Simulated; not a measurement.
**Sr2CuO3: magnetic states**

The task, for Sr2CuO3: compare magnetic states.

Computed with an electronic-structure code (DFT PBE+U, scalar-relativistic, plane waves, PAW, unless a step's input says otherwise).

**1. The starting structure**

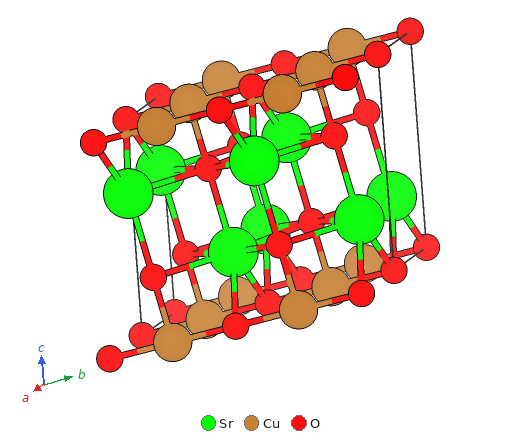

Start, viewed slightly off an axis; strontium green, copper orange, oxygen red. 2×1×1 cells are drawn. Atoms on the faces are drawn again on the opposite ones.

As a file:

```
CELL_PARAMETERS angstrom
3.49900 0.00000 0.00000
0.00000 7.82800 0.00000
1.74950 1.95700 6.35450
ATOMIC_POSITIONS crystal
Sr 0.35240 0.42620 0.29520
Sr 0.35240 0.92620 0.29520
Sr 0.64760 0.07380 0.70480
Sr 0.64760 0.57380 0.70480
Cu 0.00000 0.25000 0.00000
Cu 0.00000 0.75000 0.00000
O 0.15400 0.32700 0.69200
O 0.15400 0.82700 0.69200
O 0.84600 0.17300 0.30800
O 0.84600 0.67300 0.30800
O 0.00000 0.00000 0.00000
O 0.00000 0.50000 0.00000
```

The structure rests on an entry of the Crystallography Open Database; cell or positions may have been set otherwise for this series.

**2. Single point: Sr2CuO3, moments +−**

input.yaml reads:

```yaml
crystal:
  lattice:
    - [3.499, 0.0, 0.0]
    - [0.0, 7.828, 0.0]
    - [1.7495, 1.957, 6.3545]
  atoms:
    - { symbol: Sr, position: [0.3524, 0.4262, 0.2952] }
    - { symbol: Sr, position: [0.3524, 0.9262, 0.2952] }
    - { symbol: Sr, position: [0.6476, 0.0738, 0.7048] }
    - { symbol: Sr, position: [0.6476, 0.5738, 0.7048] }
    - { symbol: Cu, position: [0.0, 0.25, 0.0], spin: 1.0 }
    - { symbol: Cu, position: [0.0, 0.75, 0.0], spin: -1.0 }
    - { symbol: O, position: [0.154, 0.327, 0.692] }
    - { symbol: O, position: [0.154, 0.827, 0.692] }
    - { symbol: O, position: [0.846, 0.173, 0.308] }
    - { symbol: O, position: [0.846, 0.673, 0.308] }
    - { symbol: O, position: [0.0, 0.0, 0.0] }
    - { symbol: O, position: [0.0, 0.5, 0.0] }
magnetization:
  spin_polarized: true
scf:
  occupations: { method: gaussian, width: 0.02 }
output:
  forces: true
  stress: true
  eigenvalues: true
  populations: true
  write_density: true
  write_potential: true
  elf: true
  volumetric_format: npy
hamiltonian:
  hubbard: { sites: [{ species: Cu, l: d, u_eff: 4.0 }] }
  xc: pbe
kpoints:
  mp_grid: { grid: [8, 4, 4] }
```

The run is started by

```bash
> dft run input.yaml --threads 4 --pin off --max-ram 8192MiB --backend cpu --events-out ev --progress --plain --runs-dir out
```

The program printed:

```text
Warning: crystal.symmetry: narrowed to the stabiliser of the k-point mesh — unitary ops 4 → 2, anti-unitary 4 → 2; excluded 4 operations that carry a point of the 8×4×4 mesh (shift [0, 0, 0]) off the mesh (the run samples exactly the mesh kpoints.mp_grid names, as under crystal.symmetry.detect: false, and its converged state has the mesh's symmetry, not the crystal's; ε∞, the Born charges and the force constants of a linear response (`dielectric:` by the response, `phonons.method: dfpt`) are averaged over those of the crystal's operations that the state keeps within a tolerance, where `mesh_tensors`, `unaveraged_element` or `gamma_mean_max_change_ev_ang2` stands beside them; a row that `dielectric.field_direction` solves alone is averaged likewise, with nothing beside; a Γ-centred mesh of equal divisions is mapped onto itself by every operation and keeps the whole group, as does a half-shifted one under kpoints.further_shifts: images)
Warning: RAYON_NUM_THREADS=4 ignored (pool sized by the plan → 4); use --threads N
Sr: projections on atomic orbitals take those of the free atom [Ar 3d10] 4s2 4p6 5s2, of charge +0.00 (hamiltonian.pseudopotentials.projection_atoms); the dataset's partial waves leave at most 2.8e-6 of an orbital's norm unspanned inside its sphere
Cu: projections on atomic orbitals take those of the free atom [Ne] 3s2 3p6 3d10 4s1, of charge +0.00 (hamiltonian.pseudopotentials.projection_atoms); the dataset's partial waves leave at most 2.0e-6 of an orbital's norm unspanned inside its sphere
O: projections on atomic orbitals take those of the free atom [He] 2s2 2p4, of charge +0.00 (hamiltonian.pseudopotentials.projection_atoms); the dataset's partial waves leave at most 1.9e-8 of an orbital's norm unspanned inside its sphere
Engine: dft, aarch64-unknown-linux-gnu
Pseudopotentials: kind: paw
Pseudopotential: Sr, paw, valence charge 10, recommended cutoff 420 eV (normal), Sr.paw
Pseudopotential: Cu, paw, valence charge 19, recommended cutoff 420 eV (normal), Cu.paw
Pseudopotential: O, paw, valence charge 6, recommended cutoff 420 eV (normal), O.paw
Functional definition: PBE
  parameter kappa = 0.804
  parameter beta = 0.06672455060314922
  exchange = pbe_x(kappa = kappa, mu = beta*pi^2/3)
  correlation = pbe_c(beta = beta)
Crystal: 12 atoms, lattice volume = 174.051 Å³
Basis set: ecut = 420 eV, 3407 PW (Γ), exchange–correlation on 48×108×96 points (8 copies of the dense FFT grid, shifted against one another)
Bands: 70, of which v1, the nominal top of the filled ones, is band 57 counted from 1 (56 counted from 0)
Symmetry: 2 space group operations
k-points: 68 of 128
Non-local potential: Sr, projectors of the file, l = 0: 3, l = 1: 2, l = 2: 2
Non-local potential: Cu, projectors of the file, l = 0: 3, l = 1: 2, l = 2: 3, l = 3: 1
Non-local potential: O, projectors of the file, l = 0: 2, l = 1: 2, l = 2: 1
PAW form: soft (Blöchl's): semilocal exchange-correlation on the pseudo side does not see the compensation charge
PAW one-centre angular grid: Sr, 110 points (default); XC on 64 Gauss nodes
PAW one-centre angular grid: Cu, 590 points (default); XC on 64 Gauss nodes
PAW one-centre angular grid: O, 110 points (default); XC on 64 Gauss nodes
Initial density: superposition of atomic densities (chi_scale 0.1, normalization cell, long waves kept (reshape's long-wave potential 0.08 eV rms))
Starting moments: Σ|m| = 2 μB on 2 of 12 sites
Initial wavefunctions: pseudopotential atomic-orbital guess
Functional: x = pbe(κ = 0.804, μ = 0.2195149727645171), c = pbe(β = 0.06672455060314922)
SCF iter   1: F=—  HF=-30844.175941 eV  |F-HF|=—  |Δ(HF+E_count)|=         —  Δρ=5.79e-2 (↑5.79e-2 ↓5.79e-2)  dr2=2.18e1  dr2_m=9.26e-1  M=0.000 μB ∫|m|=1.319 μB  β_m=0.30  ethr=3.10e-3  ⟨swp⟩=8.1  Hψ=22945  notcnv=0  defer=62
preconditioner: auto → Resta (q_TF=auto, 2.543 Å⁻¹)  ε∞=5.4  [insulator: Δε(μ)=0.066 eV  Ē_g=12.737 eV  σ=0.020 eV  W_gap=0.98  n_scr=50 (ndim 8)  ℏωp=26.7 eV  f_vac=0.000  D(μ)=0.16/eV (n_scr^D=0)  ε∞_Penn≈5.4]
spin=Collinear: Resta preconditioning applied to the charge; magnetization (m = ρ↑ − ρ↓) channel mixes plain (no charge-response kernel on spin).
SCF iter   2: F=—  HF=-30841.484650 eV  |F-HF|=—  |Δ(HF+E_count)|=    2.69e0  Δρ=3.08e-2 (↑3.08e-2 ↓3.08e-2)  dr2=4.56e0  dr2_m=7.94e-1  M=0.000 μB ∫|m|=1.183 μB  β_m=0.30  ethr=3.10e-3  ⟨swp⟩=3.1  Hψ=10138  notcnv=0  defer=426
SCF iter   3: F=—  HF=-30840.715961 eV  |F-HF|=—  |Δ(HF+E_count)|=   7.69e-1  Δρ=1.96e-2 (↑1.96e-2 ↓1.96e-2)  dr2=2.62e0  dr2_m=2.49e-1  M=0.000 μB ∫|m|=1.334 μB  β_m=0.30  ethr=3.10e-3  ⟨swp⟩=2.8  Hψ=7667  notcnv=0  defer=441
SCF iter   4: F=—  HF=-30840.299675 eV  |F-HF|=—  |Δ(HF+E_count)|=   4.16e-1  Δρ=1.29e-2 (↑1.29e-2 ↓1.29e-2)  dr2=5.07e-1  dr2_m=1.91e-1  M=0.000 μB ∫|m|=1.292 μB  β_m=0.30  ethr=2.30e-3  ⟨swp⟩=3.9  Hψ=7243  notcnv=0  defer=441
SCF iter   5: F=—  HF=-30840.249405 eV  |F-HF|=—  |Δ(HF+E_count)|=   5.03e-2  Δρ=1.10e-2 (↑1.10e-2 ↓1.10e-2)  dr2=1.38e-1  dr2_m=1.51e-1  M=0.000 μB ∫|m|=1.244 μB  β_m=0.30  ethr=4.45e-4  ⟨swp⟩=3.5  Hψ=9817  notcnv=0  defer=474
SCF iter   6: F=—  HF=-30840.283086 eV  |F-HF|=—  |Δ(HF+E_count)|=   3.37e-2  Δρ=6.14e-3 (↑6.14e-3 ↓6.14e-3)  dr2=1.15e-2  dr2_m=5.80e-2  M=0.000 μB ∫|m|=1.284 μB  β_m=1.00  ethr=1.21e-4  ⟨swp⟩=3.1  Hψ=6744  notcnv=0  defer=474
SCF iter   7: F=—  HF=-30840.292852 eV  |F-HF|=—  |Δ(HF+E_count)|=   9.77e-3  Δρ=8.80e-4 (↑8.80e-4 ↓8.80e-4)  dr2=2.53e-3  dr2_m=3.07e-4  M=0.000 μB ∫|m|=1.321 μB  β_m=1.00  ethr=1.01e-5  ⟨swp⟩=2.9  Hψ=8759  notcnv=0  defer=474
SCF iter   8: F=—  HF=-30840.302696 eV  |F-HF|=—  |Δ(HF+E_count)|=   9.84e-3  Δρ=5.48e-4 (↑5.48e-4 ↓5.48e-4)  dr2=7.46e-4  dr2_m=1.66e-4  M=0.000 μB ∫|m|=1.339 μB  β_m=1.00  ethr=2.22e-6  ⟨swp⟩=2.0  Hψ=9666  notcnv=0  defer=476
SCF iter   9: F=—  HF=-30840.308581 eV  |F-HF|=—  |Δ(HF+E_count)|=   5.89e-3  Δρ=6.28e-4 (↑6.28e-4 ↓6.28e-4)  dr2=1.42e-3  dr2_m=1.57e-4  M=0.000 μB ∫|m|=1.351 μB  β_m=1.00  ethr=6.54e-7  ⟨swp⟩=2.0  Hψ=8258  notcnv=0  defer=476
SCF iter  10: F=—  HF=-30840.311280 eV  |F-HF|=—  |Δ(HF+E_count)|=   2.70e-3  Δρ=2.88e-4 (↑2.88e-4 ↓2.88e-4)  dr2=3.77e-4  dr2_m=2.82e-5  M=0.000 μB ∫|m|=1.357 μB  β_m=1.00  ethr=6.54e-7  ⟨swp⟩=2.0  Hψ=8246  notcnv=0  defer=476
SCF iter  11: F=—  HF=-30840.312694 eV  |F-HF|=—  |Δ(HF+E_count)|=   1.41e-3  Δρ=1.38e-4 (↑1.38e-4 ↓1.38e-4)  dr2=4.68e-5  dr2_m=5.75e-6  M=0.000 μB ∫|m|=1.360 μB  β_m=0.30  ethr=3.30e-7  ⟨swp⟩=2.0  Hψ=6683  notcnv=0  defer=476
Mixer restart at iter 11: flushing history
spin-set hold released at iteration 11 (site moments contracting): the magnetisation degrees of freedom join the quasi-Newton model from the next iteration; the mixer history was flushed
SCF iter  12: F=—  HF=-30840.313573 eV  |F-HF|=—  |Δ(HF+E_count)|=   8.79e-4  Δρ=2.22e-4 (↑2.22e-4 ↓2.22e-4)  dr2=5.23e-5  dr2_m=6.58e-5  M=0.000 μB ∫|m|=1.365 μB  β_m=0.65  ethr=4.11e-8  ⟨swp⟩=2.0  Hψ=8006  notcnv=0  defer=476
SCF iter  13: F=—  HF=-30840.314826 eV  |F-HF|=—  |Δ(HF+E_count)|=   1.25e-3  Δρ=3.05e-4 (↑3.05e-4 ↓3.05e-4)  dr2=8.97e-5  dr2_m=9.74e-5  M=0.000 μB ∫|m|=1.376 μB  β_m=0.82  ethr=4.11e-8  ⟨swp⟩=2.9  Hψ=8511  notcnv=0  defer=476
SCF iter  14: F=—  HF=-30840.315319 eV  |F-HF|=—  |Δ(HF+E_count)|=   4.93e-4  Δρ=5.94e-4 (↑5.94e-4 ↓5.94e-4)  dr2=1.05e-3  dr2_m=2.24e-4  M=0.000 μB ∫|m|=1.390 μB  β_m=0.62  ethr=4.11e-8  ⟨swp⟩=2.4  Hψ=8355  notcnv=0  defer=476  recentre
SCF iter  15: F=—  HF=-30840.315153 eV  |F-HF|=—  |Δ(HF+E_count)|=   1.66e-4  Δρ=1.15e-4 (↑1.15e-4 ↓1.15e-4)  dr2=2.19e-5  dr2_m=1.19e-5  M=0.000 μB ∫|m|=1.390 μB  β_m=0.69  ethr=4.11e-8  ⟨swp⟩=2.9  Hψ=8459  notcnv=0  defer=476
SCF iter  16: F=—  HF=-30840.315196 eV  |F-HF|=—  |Δ(HF+E_count)|=   4.28e-5  Δρ=2.81e-5 (↑2.81e-5 ↓2.81e-5)  dr2=3.09e-6  dr2_m=1.18e-7  M=0.000 μB ∫|m|=1.397 μB  β_m=0.84  ethr=1.92e-8  ⟨swp⟩=2.0  Hψ=8160  notcnv=0  defer=476
SCF iter  17: F=—  HF=-30840.315196 eV  |F-HF|=—  |Δ(HF+E_count)|=   3.67e-7  Δρ=1.68e-5 (↑1.68e-5 ↓1.68e-5)  dr2=1.17e-6  dr2_m=2.41e-8  M=0.000 μB ∫|m|=1.397 μB  β_m=0.92  ethr=2.71e-9  ⟨swp⟩=2.0  Hψ=6114  notcnv=0  defer=476
iter 18 did not close the SCF: its close was put off for a magnetic moment that had not settled (scf_convergence_deferred on its scf_iter line)
SCF iter  18: F=-30840.315196 eV  HF=-30840.315196 eV  |F-HF|=1.91e-8  |Δ(HF+E_count)|=   1.67e-7  Δρ=3.12e-6 (↑3.12e-6 ↓3.12e-6)  dr2=4.17e-8  dr2_m=4.33e-9  M=0.000 μB ∫|m|=1.397 μB  β_m=0.89  ethr=8.77e-11  ⟨swp⟩=18.5  Hψ=42716  notcnv=0
iter 19 met the thresholds in force, and the SCF goes on: an eigenvalue changes by 0.13 meV, over its tolerance of 0.07 meV (output.eigenvalues, Limitations)
SCF iter  19: F=-30840.315196 eV  HF=-30840.315196 eV  |F-HF|=1.40e-8  |Δ(HF+E_count)|=   3.37e-9  Δρ=1.90e-6 (↑1.90e-6 ↓1.90e-6)  dr2=2.07e-8  dr2_m=8.29e-10  M=0.000 μB ∫|m|=1.397 μB  β_m=0.86  ethr=3.65e-11  ⟨swp⟩=6.5  Hψ=29250  notcnv=0
SCF iter  20: F=-30840.315196 eV  HF=-30840.315196 eV  |F-HF|=9.06e-10  |Δ(HF+E_count)|=   1.98e-9  Δρ=5.04e-7 (↑5.04e-7 ↓5.04e-7)  dr2=1.87e-9  dr2_m=1.74e-11  M=0.000 μB ∫|m|=1.397 μB  ethr=1.82e-11  ⟨swp⟩=6.0  Hψ=29796  notcnv=0
SCF 1 converged in 20 iterations: F = -30840.315196 eV  dr2 = 1.87e-9
SCF converged after 20 iterations
an eigenvalue changed by more than its tolerance at an iteration that met the thresholds in force, so the SCF went on 1 time: the last check found none over its tolerance
Magnetization: 0.0000 μB (57.0000 up, 57.0000 down)
Absolute magnetization: 1.3804 μB (∫|ρ↑−ρ↓|, with the PAW one-centre terms)
Spin contamination: 0.5588 ħ² per cell (⟨S²⟩ above its minimum at these occupations)
Per-site moments (μB) at R_I (Å): [(0.0025895080691594467, 1.04010456), (-0.0025895080691594606, 1.04010456), (0.0025895080691594923, 1.04010456), (-0.0025895080691594992, 1.04010456), (0.4130400985405966, 0.8072625), (-0.41304009854059665, 0.8072624999999999), (0.06539202185030833, 0.807339225), (-0.0653920218503083, 0.807339225), (0.06539202185030825, 0.8073392249999999), (-0.06539202185030824, 0.8073392249999999), (-5.402801221020677e-17, 0.8072624999999999), (3.135151628153348e-17, 0.8072625)]
Free energy (F): -30840.315196 eV
Harris-Foulkes:  -30840.315196 eV  (|F-HF|=9.06e-10)
Internal energy: -30840.315196 eV  (E = F + TS)
E sigma→0 (E₀):  -30840.315196 eV
Fermi energy:    10.133416 eV
--- Per-component energies (eV) ---
  E_band       = -1169.337071
  E_kinetic    = 2637.926216
  E_local      = -16185.102191  (includes V_loc(G=0)·N_el)
  E_nonlocal   = 1876.767581
  E_hartree    = 6630.720127
  E_xc         = -1322.511935
  E_vxc        = -1454.040977  (∫ρ·V_xc dr)
  E_hubbard    = 1.460865  (on-site DFT+U / exact-exchange correction)
  E_vhub       = -34.898618  (the Hubbard potential's part of the band-sum identity)
  E_paw        = -15047.791129  (= ΣΔE_a)
  E_vpaw       = -1271.447436  (= ΣTr[D̂ρ^β])
  E_aug_tail   = 0.015353  (compensation charges beyond the density's cutoff)
  E_ewald      = -9431.800082
  E_smearing   = -0.000000  (= −TS)
  E_closure    = -0.000000  (closes the sum)
  Σ components = -30840.315196   (vs F -30840.315196, Δ=0.00e0)
--- Forces (eV/Å), atoms counted from 1 ---
  atom   1  Sr     0.00001146     0.00032726    -0.08763493
  atom   2  Sr     0.00001146     0.00032726    -0.08763493
  atom   3  Sr    -0.00001146    -0.00032726     0.08763493
  atom   4  Sr    -0.00001146    -0.00032726     0.08763493
  atom   5  Cu     0.00000000     0.00000000     0.00000000
  atom   6  Cu     0.00000000     0.00000000     0.00000000
  atom   7  O     -0.00000075     0.00056322    -0.38979284
  atom   8  O     -0.00000075     0.00056322    -0.38979284
  atom   9  O      0.00000075    -0.00056322     0.38979284
  atom  10  O      0.00000075    -0.00056322     0.38979284
  atom  11  O      0.00000000     0.00000000    -0.00000000
  atom  12  O     -0.00000000    -0.00000000     0.00000000
  max |Σ_I F_I| component: 1.08e-19 eV/Å
--- Stress (GPa, compression-positive) ---
        2.213837      -0.000004       0.000082
       -0.000004       4.111578       0.000126
        0.000082       0.000126       3.273441
  P = ⅓ Tr σ = 3.1996 GPa (31.996 kbar)
--- Band table (eV; the first three rows and the last of 136) ---
  k-point 0 ↑: bands = ["-102.6500", "-102.0918", "-60.2086", "-60.1909", "-59.6454", "-59.5064", "-59.4776", "-59.4391", "-23.5023", "-23.4405", "-23.4246", "-23.4060", "-8.1600", "-8.0210", "-7.8961", "-7.5736", "-7.2117", "-6.9851", "-5.5771", "-5.4732", "-5.4034", "-5.2928", "-5.2125", "-5.1941", "-5.1646", "-5.1392", "-5.0251", "-4.9819", "-4.5523", "-4.4426", "3.4282", "4.2692", "4.5975", "5.0184", "5.2435", "5.2613", "5.3468", "5.5411", "5.6348", "5.6900", "5.9604", "5.9666", "6.4164", "6.8110", "7.2584", "7.3514", "7.5382", "7.6809", "8.2590", "8.3180", "8.3707", "8.4636", "8.5044", "8.5279", "8.6441", "8.7267", "8.8332", "10.9803", "11.8895", "13.4526", "14.1736", "14.7240", "15.0962", "15.4418", "15.5662", "15.8551", "15.8684", "16.3712", "16.6885", "16.9043"]
  k-point 1 ↑: bands = ["-102.6500", "-102.0917", "-60.2086", "-60.1909", "-59.6454", "-59.5064", "-59.4776", "-59.4391", "-23.4937", "-23.4405", "-23.4246", "-23.4147", "-8.2199", "-8.0738", "-7.7649", "-7.6569", "-7.1740", "-6.8562", "-5.5888", "-5.4616", "-5.3908", "-5.3606", "-5.3159", "-5.2126", "-5.1699", "-5.1645", "-5.0344", "-4.8809", "-4.5124", "-4.4814", "3.4279", "4.3011", "4.5664", "5.0191", "5.2340", "5.2587", "5.3835", "5.5355", "5.6367", "5.6900", "5.8753", "5.9854", "6.5943", "6.9210", "7.1230", "7.3686", "7.6087", "7.6752", "7.9542", "8.2881", "8.3658", "8.4084", "8.4554", "8.4811", "8.6943", "8.8062", "8.8332", "10.9418", "12.3892", "13.2974", "14.6554", "14.6841", "15.2365", "15.3071", "15.4547", "15.4551", "15.6457", "16.1302", "16.8193", "17.1175"]
  k-point 2 ↑: bands = ["-102.6500", "-102.0917", "-60.2086", "-60.1909", "-59.6454", "-59.5064", "-59.4776", "-59.4391", "-23.4826", "-23.4404", "-23.4269", "-23.4238", "-8.2757", "-8.0211", "-7.8954", "-7.5739", "-7.0898", "-6.7814", "-5.5992", "-5.4956", "-5.4731", "-5.3795", "-5.3330", "-5.2126", "-5.1646", "-5.1517", "-5.0251", "-4.8648", "-4.5534", "-4.4427", "3.4242", "4.2692", "4.6138", "5.0184", "5.2247", "5.2574", "5.4336", "5.5305", "5.6516", "5.6902", "5.8370", "6.0035", "6.7229", "6.8422", "7.2591", "7.3809", "7.5382", "7.6806", "7.6989", "8.2596", "8.3094", "8.3712", "8.4055", "8.5048", "8.7216", "8.8333", "8.8475", "10.9739", "12.5962", "14.1087", "14.1884", "14.7247", "15.0961", "15.2110", "15.4415", "15.4907", "15.5665", "15.8898", "16.6885", "17.1220"]
  k-point 67 ↓: bands = ["-102.6500", "-102.0916", "-60.2086", "-60.1908", "-59.6462", "-59.5064", "-59.4776", "-59.4398", "-23.3839", "-23.3839", "-23.3684", "-23.3684", "-8.2553", "-8.2283", "-7.4594", "-7.3809", "-7.0551", "-6.9284", "-5.6731", "-5.6706", "-5.5455", "-5.5443", "-5.5193", "-5.5174", "-5.3834", "-5.3739", "-5.0973", "-5.0619", "-4.9520", "-4.9288", "4.0249", "4.6447", "4.6919", "4.7545", "4.8786", "4.9583", "5.0256", "5.0803", "5.2410", "5.7450", "6.5510", "6.6509", "6.7128", "6.8638", "7.1039", "7.1206", "7.6364", "7.6890", "7.8326", "7.8700", "7.9450", "8.0242", "8.1802", "8.2584", "8.4328", "8.4806", "9.6033", "10.7755", "12.4803", "12.5277", "14.9150", "14.9335", "15.3943", "15.3989", "16.8776", "16.9192", "17.2432", "17.2540", "17.8037", "17.8049"]
Occupation matrices written to <dir>
--- Löwdin populations: 12 sites ---
  site symbol       q [e]    m [muB]
     0     Sr      8.3311     0.0021
     1     Sr      8.3311    -0.0021
     2     Sr      8.3311     0.0021
     3     Sr      8.3311    -0.0021
     4     Cu     18.0950     0.3594
     5     Cu     18.0950    -0.3594
     6      O      7.2050     0.0865
     7      O      7.2050    -0.0865
     8      O      7.2050     0.0865
     9      O      7.2050    -0.0865
    10      O      7.1325     0.0000
    11      O      7.1325     0.0000
  spilling = 0.012286 (of n_electrons = 114.000000)
```

Wall time 38 s (4 threads of Arm Neoverse V2, shared host); peak memory 1.6 GiB.

By site:

| atom | moment in the atom's sphere (μB) | Löwdin electrons |
| --- | --- | --- |
| Sr1 | 0.00 | 8.33 |
| Sr2 | 0.00 | 8.33 |
| Sr3 | 0.00 | 8.33 |
| Sr4 | 0.00 | 8.33 |
| Cu5 | 0.41 | 18.09 |
| Cu6 | -0.41 | 18.09 |
| O7 | 0.07 | 7.20 |
| O8 | -0.07 | 7.20 |
| O9 | 0.07 | 7.20 |
| O10 | -0.07 | 7.20 |
| O11 | 0.00 | 7.13 |
| O12 | 0.00 | 7.13 |

The Löwdin counts miss 1.40 of the 114 electrons, which the atomic orbitals do not span, so they are no charges.

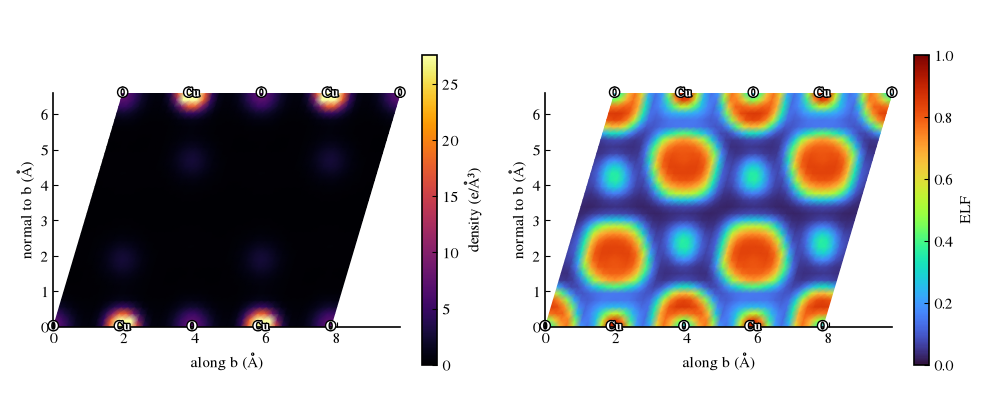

Density (left) and ELF (right) in a lattice plane of the grid's cell (edges 7.83 and 6.88 Å, at 0.000 of the third edge), which holds Cu and O. Only atoms in the plane are labelled; the density scale stops at 27.56 e/Å³. Both are smooth fields of the valence electrons: close to the nuclei they are not physical.

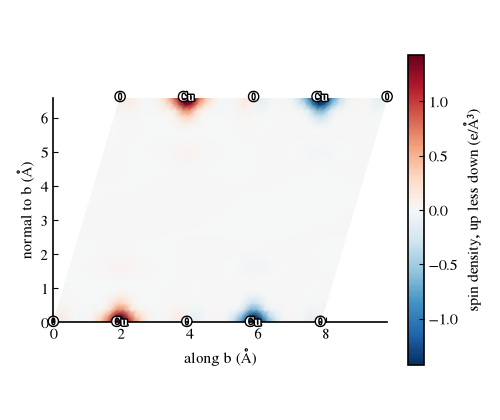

Spin density in a lattice plane of the grid's cell (edges 7.83 and 6.88 Å, at 0.000 of the third edge), which holds Cu and O.

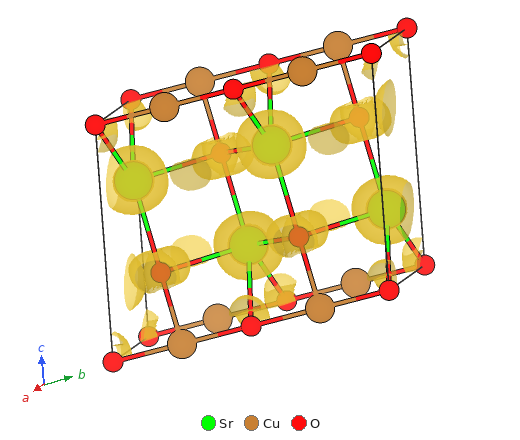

Surface of ELF = 0.80, drawn in one cell.

Maxima of ELF outside the ion cores: 0.86 in the shell around O, 0.6 Å from O; 0.86 beside O, off the lines to its neighbours, 0.6 Å from O.

(Part 1 of 2 ends here.)
